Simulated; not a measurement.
# One crystal, two programs: phonons of LiH

LiH (space group Fm3̄m, No. 225), a = 3.910 Å. All runs use LDA.

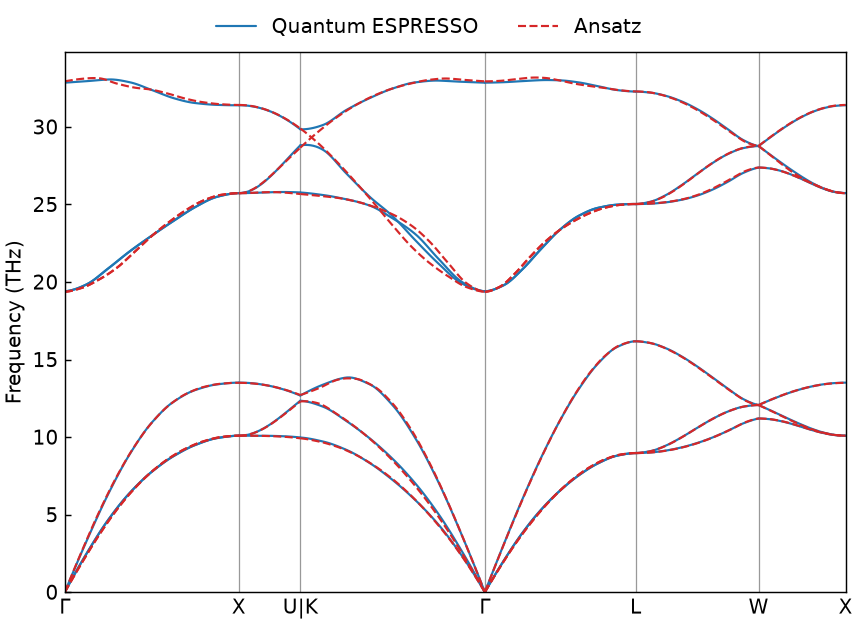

| branch at X | Quantum ESPRESSO (THz) | unnamed code (THz) |
| --- | --- | --- |
| 1 | 10.09 | 10.09 |
| 2 | 10.09 | 10.09 |
| 3 | 13.51 | 13.50 |
| 4 | 25.73 | 25.72 |
| 5 | 25.73 | 25.72 |
| 6 | 31.39 | 31.41 |

The largest difference at the labelled points that lie on all the meshes is 0.08 THz, at Γ between Quantum ESPRESSO and the unnamed code: 0.3 % of the highest frequency. The largest difference on the whole path is 0.63 THz, between Γ and K, about 37 % of the way from Γ, where both curves are interpolated. Besides the program, at least the pseudopotentials, the cutoffs and the mesh or supercell behind the force constants differ between the runs. At points that aren't on all the meshes interpolation adds differences of its own.

Unless a measurement is named, the values are calculated.

Wall times in the study that this comes from, which may hold more runs than are used here (LDA, LiH), on shared hosts:

| program | run | atoms | k-mesh | cutoff | q-mesh | supercell | third-order supercell | dense mesh | hardware | runs | wall time |
| --- | --- | --- | --- | --- | --- | --- | --- | --- | --- | --- | --- |
| unnamed code | finite-displacement phonons and thermal conductivity | 2 in the unit cell | 8×8×8 | 420 eV | 8×8×8 | – | 4×4×4 | 27×27×27 | 8 threads of Arm Neoverse V2 | 1 | 9 min |

Each time is that of one step. Some steps read the files of earlier runs, which need not all be listed here.

[This study's Quantum ESPRESSO runs used version 7.5.]
